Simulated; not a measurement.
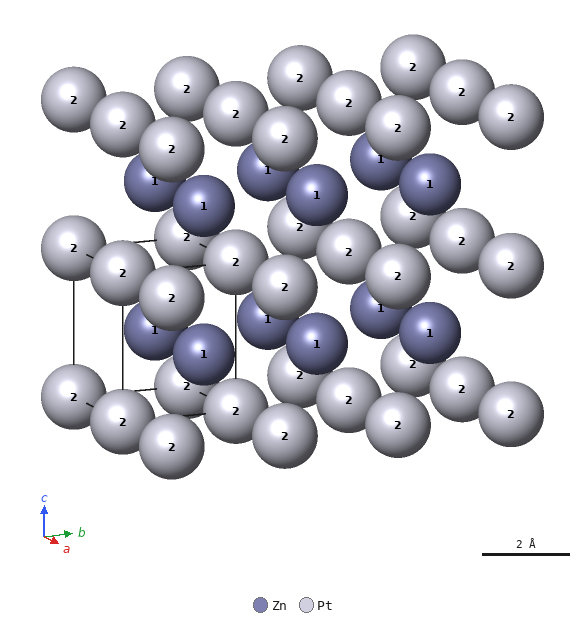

Figure 1. The structure as given in the input (spheres-only view of the cell of the calculation, repeated 2 × 3 × 2, seen slightly off an axis; atoms are numbered from 1 in the order of the input).

Single-point calculation, with input and output: ZnPt

The run: single-point calculation of ZnPt (P4/mmm, 2 atoms in the cell). Method and program: DFT, r2SCAN, plane waves, PAW, no spin polarisation.

The structure derives from an entry of the Crystallography Open Database. The geometry comes from this level: r2SCAN. Figures and captions count atoms from 1; the log counts them from 0 in places.

### Log
```
scf.n_extra_bands = 4 over 15 filled bands (N_el = 30.0): the run solves 19 bands
Engine: dft, aarch64-unknown-linux-gnu
Pseudopotentials: kind: paw
Pseudopotential: Zn, paw, valence charge 12, recommended cutoff 500 eV (meta_gga), Zn.paw
Pseudopotential: Pt, paw, valence charge 18, recommended cutoff 500 eV (meta_gga), Pt.paw
Functional definition: r2SCAN
  parameter k0 = 0.174
  parameter k1 = 0.065
  parameter a1 = 4.9479
  exchange = r2scan_x(k0 = k0, k1 = k1, a1 = a1)
  correlation = r2scan_c
Crystal: 2 atoms, lattice volume = 28.304 Å³
Basis set: ecut = 500 eV, 733 PW (Γ), exchange–correlation on 96×96×108 points (64 copies of the dense FFT grid, shifted against one another)
Bands: 19, of which v1, the nominal top of the filled ones, is band 15 counted from 1 (14 counted from 0)
Symmetry: 16 space group operations
Space group: P4/mmm (ITA 123), of the structure as read, at distance tolerance 3.0e-5 Å
k-points: 105 of 800
Non-local potential: Zn, projectors of the file, l = 0: 2, l = 1: 2, l = 2: 3, l = 3: 1
Non-local potential: Pt, projectors of the file, l = 0: 3, l = 1: 2, l = 2: 2, l = 3: 1
PAW form: soft (Blöchl's): semilocal exchange-correlation on the pseudo side does not see the compensation charge
PAW frozen core: Zn, regenerated for the run's functional (the file was generated under x = pbe(κ = 0.804, μ = 0.2195149727645171), c = pbe(β = 0.06672455060314922))
PAW frozen core: Pt, regenerated for the run's functional (the file was generated under x = pbe(κ = 0.804, μ = 0.2195149727645171), c = pbe(β = 0.06672455060314922))
PAW one-centre angular grid: Zn, 590 points (default); XC on 261 of its mesh's 2673 points in the sphere
PAW one-centre angular grid: Pt, 590 points (default); XC on 160 Gauss nodes
Initial density: superposition of atomic densities (neutral atoms: chi_scale 0, normalization atom), corrected by the library's trained network
Initial wavefunctions: pseudopotential atomic-orbital guess
Functional: x = r2scan, c = r2scan; τ floored in thin density (d = 2e-4 eV/Å³)
SCF iter   1: F=—  HF=-15863.725144 eV  |F-HF|=—  |Δ(HF+E_count)|=         —  Δρ=1.94e-2  dr2=5.82e-2  dr2_τ=1.36e-2  ethr=1.77e-3  ⟨swp⟩=5.5  Hψ=8844  notcnv=0
preconditioner: auto → none  [insulator: Δε(μ)=0.091 eV  Ē_g=12.553 eV  σ=0.020 eV  W_gap=0.75  n_scr=6 (ndim 8)  ℏωp=32.7 eV  f_vac=0.000  D(μ)=0.28/eV (n_scr^D=0)  ε∞_Penn≈7.8]
SCF iter   2: F=—  HF=-15863.723150 eV  |F-HF|=—  |Δ(HF+E_count)|=   1.99e-3  Δρ=5.19e-3  dr2=4.28e-3  dr2_τ=1.57e-3  ethr=1.94e-4  ⟨swp⟩=2.2  Hψ=4407  notcnv=0  defer=14
SCF iter   3: F=—  HF=-15863.720578 eV  |F-HF|=—  |Δ(HF+E_count)|=   2.57e-3  Δρ=3.51e-3  dr2=1.23e-3  dr2_τ=3.77e-5  ethr=1.43e-5  ⟨swp⟩=2.0  Hψ=3576  notcnv=0  defer=14
SCF iter   4: F=—  HF=-15863.721015 eV  |F-HF|=—  |Δ(HF+E_count)|=   4.36e-4  Δρ=1.72e-3  dr2=1.17e-3  dr2_τ=1.36e-4  ethr=4.09e-6  ⟨swp⟩=2.0  Hψ=3642  notcnv=0  defer=14
SCF iter   5: F=—  HF=-15863.720685 eV  |F-HF|=—  |Δ(HF+E_count)|=   3.29e-4  Δρ=2.40e-4  dr2=1.23e-5  dr2_τ=1.72e-6  ethr=3.91e-6  ⟨swp⟩=2.4  Hψ=3326  notcnv=0  defer=14
SCF iter   6: F=—  HF=-15863.720690 eV  |F-HF|=—  |Δ(HF+E_count)|=   4.63e-6  Δρ=8.21e-5  dr2=6.31e-7  dr2_τ=1.13e-7  ethr=4.10e-8  ⟨swp⟩=2.2  Hψ=3993  notcnv=0  defer=14
SCF iter   7: F=-15863.720690 eV  HF=-15863.720690 eV  |F-HF|=2.68e-8  |Δ(HF+E_count)|=   5.12e-7  Δρ=1.32e-5  dr2=1.88e-8  dr2_τ=1.48e-9  ethr=3.33e-10  ⟨swp⟩=6.3  Hψ=9264  notcnv=0
SCF 1 converged in 7 iterations: F = -15863.720690 eV  dr2 = 1.88e-8
  greatest PAW one-centre occupation: 1.000 electrons in one spin orbital (limit 2), on the Pt atom at site 1 (counted from 0), in its partial waves of l = 0
```

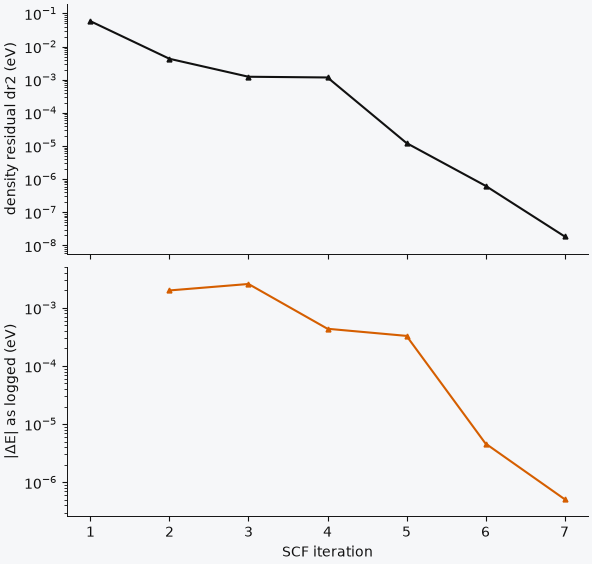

Figure 2. Convergence of the self-consistent field: density residual dr2 and size of the energy change against the SCF iteration. The residual falls at every step.

```
NSCF: frozen V_eff on 9 k-points
SCF converged after 7 iterations
Free energy (F): -15863.720690 eV
Harris-Foulkes:  -15863.720690 eV  (|F-HF|=2.68e-8)
Internal energy: -15863.720226 eV  (E = F + TS)
E sigma→0 (E₀):  -15863.720458 eV
Entropy (-TS):   -0.000464 eV (-0.232 meV/atom)
Fermi energy:    18.212681 eV
--- Per-component energies (eV) ---
  E_band       = -99.685203
  E_kinetic    = 770.896954
  E_local      = -2979.946392  (includes V_loc(G=0)·N_el)
  E_nonlocal   = 818.259836
  E_hartree    = 1183.028690
  E_xc         = -375.695303
  E_vxc        = -393.895666  (∫ρ·V_xc dr)
  E_paw        = -11328.691541  (= ΣΔE_a)
  E_vpaw       = -705.993520  (= ΣTr[D̂ρ^β])
  E_aug_tail   = 0.000090  (compensation charges beyond the density's cutoff)
  E_vtau       = 24.936528  (kinetic-family band-sum trace: ∫τ·v_τ [+ j·A + Jᵃ·Aᵃ] dr)
  E_ewald      = -3951.158445
  E_core_change = -0.414113  (= ΣΔE_core)
  E_smearing   = -0.000464  (= −TS)
  E_closure    = 0.000000  (closes the sum)
  Σ components = -15863.720690   (vs F -15863.720690, Δ=0.00e0)
--- Forces (eV/Å), atoms counted from 1 ---
  atom   1  Zn     0.00000000    -0.00000000     0.00000000
  atom   2  Pt    -0.00000000    -0.00000000     0.00000000
  max |Σ_I F_I| component: 3.35e-30 eV/Å
--- Stress (GPa, compression-positive) ---
        0.399058       0.000000       0.000000
        0.000000       0.399058       0.000000
        0.000000       0.000000      -0.547897
  P = ⅓ Tr σ = 0.0834 GPa (0.834 kbar)
--- Band table (eV; the first three rows and the last of 105) ---
  k-point 0: bands = ["-82.2117", "-35.8508", "-35.7599", "-35.7599", "7.2801", "10.0465", "10.0951", "10.9012", "10.9012", "11.1404", "13.2610", "13.8840", "16.5076", "16.5076", "17.1021", "20.6311", "27.1956", "27.1956", "27.6009"]
  k-point 1: bands = ["-82.2116", "-35.8535", "-35.7598", "-35.7598", "7.5198", "10.1038", "10.1376", "10.9176", "10.9176", "11.1470", "13.2130", "13.8014", "16.3599", "16.3599", "17.0917", "19.5359", "27.6532", "27.6532", "29.0867"]
  k-point 2: bands = ["-82.2115", "-35.8601", "-35.7594", "-35.7594", "8.2124", "10.2435", "10.2465", "10.9591", "10.9591", "11.1632", "13.0905", "13.4692", "16.0244", "16.0244", "17.0664", "17.6813", "28.9131", "28.9131", "31.9740"]
  k-point 104: bands = ["-82.1931", "-35.9506", "-35.9506", "-35.8271", "10.4139", "10.6191", "10.6191", "11.2077", "11.4198", "12.1064", "12.7230", "12.7230", "16.7080", "18.4426", "21.4363", "23.5221", "23.5221", "23.9540", "25.5805"]
```

### File bands.tsv
```
# k_distance	band_0	band_1	band_2	band_3	band_4	band_5	band_6	band_7	band_8	band_9	band_10	band_11	band_12	band_13	band_14	band_15	band_16	band_17	band_18
# fermi_ev = 18.212681
# lock_threshold_ev = 1e-6
# [0, 0, 0] at k_distance = 0.000000
# [0, 0.5, 0] at k_distance = 1.106264
# [0.5, 0.5, 0] at k_distance = 2.212528
# [0, 0, 0.5] at k_distance = 4.014994
# [0, 0.5, 0.5] at k_distance = 5.121258
# [0.5, 0.5, 0.5] at k_distance = 6.227522
# [0.5, 0.5, 0.35] at k_distance = 6.496059
# [0, 0.25, 0.5] at k_distance = 7.761716
# [-0.5, -0.5, 0.125] at k_distance = 9.866025
# levels_relative_to = fermi_ev
# free_energy_ev = -15863.720690
# largest_residual_norms_ev = 3.054e-3 2.502e-3 2.718e-3 1.968e-3 2.912e-3 9.692e-4 1.781e-3 9.646e-4 1.280e-3 1.425e-3 1.184e-3 1.097e-3 1.054e-3 9.557e-4 1.185e-3 1.687e-3 1.584e-3 1.169e-3 1.670e-3
0.000000	-100.424363	-54.063474	-53.972604	-53.972604	-10.932552	-8.166181	-8.117618	-7.311465	-7.311465	-7.072316	-4.951657	-4.328706	-1.705097	-1.705097	-1.110539	2.418423	8.982925	8.982925	9.388190
1.106264	-100.415173	-54.187199	-54.043431	-53.955134	-7.737912	-7.513041	-7.435323	-7.278432	-7.112291	-6.972780	-4.672753	-4.608022	-4.248794	-2.920538	-1.803857	1.285767	9.499305	9.983104	12.088046
2.212528	-100.406082	-54.164620	-54.164620	-54.023468	-8.321286	-8.142970	-8.002333	-8.002333	-6.794686	-5.414720	-2.859286	-2.859286	-2.836319	-0.406437	-0.406437	0.215884	5.496429	6.131437	9.634891
4.014994	-100.424050	-54.082167	-53.971667	-53.971667	-8.024620	-7.992790	-7.793314	-7.188987	-7.188987	-7.026342	-6.222659	-5.314975	-2.623949	-2.623949	-2.207659	-1.182249	12.797021	14.613866	14.613866
5.121258	-100.414879	-54.185015	-54.060127	-53.954047	-8.327969	-8.285423	-7.471480	-7.379533	-7.132369	-5.887963	-4.541458	-2.358621	-2.001646	-1.769161	-1.412046	-1.363818	3.309451	4.544797	14.528319
6.227522	-100.405797	-54.163328	-54.163328	-54.039783	-7.798826	-7.593595	-7.593595	-7.004958	-6.792914	-6.106316	-5.489653	-5.489653	-1.504706	0.229930	3.223626	5.309453	5.309453	5.741275	7.367866
6.496059	-100.405856	-54.163577	-54.163577	-54.036389	-7.902800	-7.711279	-7.711279	-7.357935	-6.793276	-5.848709	-5.088347	-5.088347	-1.873842	0.227036	3.646155	3.646155	3.695423	5.605174	8.968418
7.761716	-100.419466	-54.078994	-54.071137	-53.962841	-8.082487	-8.036027	-7.347940	-7.277931	-7.263434	-6.423381	-5.861575	-4.216887	-2.336794	-2.189653	-1.827598	-1.827220	7.691755	8.345774	14.589370
9.866025	-100.406040	-54.164422	-54.164422	-54.025835	-8.242394	-8.026335	-7.960132	-7.960132	-6.794422	-5.468533	-3.502206	-3.502206	-2.696046	0.217943	0.475970	0.475970	5.503691	5.547690	9.880851
```

The run was set up as follows.

### Input file
```yaml
crystal:
  lattice:
    - [2.8398214453, 0.0, 0.0]
    - [0.0, 2.8398214453, 0.0]
    - [0.0, 0.0, 3.5096828299]
  atoms:
    - { symbol: Zn, position: [0.5, 0.5, 0.5] }
    - { symbol: Pt, position: [0.0, 0.0, 0.0] }
kpoints:
  mp_grid: { grid: [10, 10, 8] }
  band_path:
    path:
      - [0.0, 0.0, 0.0]
      - [0.0, 0.5, 0.0]
      - [0.5, 0.5, 0.0]
      - [0.0, 0.0, 0.5]
      - [0.0, 0.5, 0.5]
      - [0.5, 0.5, 0.5]
      - [0.5, 0.5, 0.35]
      - [0.0, 0.25, 0.5]
      - [-0.5, -0.5, 0.125]
    npoints: 1
hamiltonian:
  xc: r2scan
scf:
  occupations: { method: fermi_dirac, width: 0.02 }
  n_extra_bands: 4
output:
  forces: true
  stress: true
  eigenvalues: true
```

Run as:
```bash
dft run input.yaml --threads 1 --pin off --max-ram 2304MiB --backend cpu --events-out ev --progress --plain --runs-dir out
```

### Summary

```csv
quantity,value
outcome,converged
space group (tolerance 0.01 Å),P4/mmm (123)
electrons treated,30
free energy,−15863.7207 eV
Fermi energy,18.213 eV
band gap,none (metallic)
pressure,0.08 GPa
largest force (length of the vector),under 0.001 eV/Å
hardware,"1 thread of Arm Neoverse V1, 24 GiB of memory available, shared host"
wall time,10 s
peak memory,0.41 GiB
```

### Notes

Spin–orbit coupling is left out, which matters for Pt.
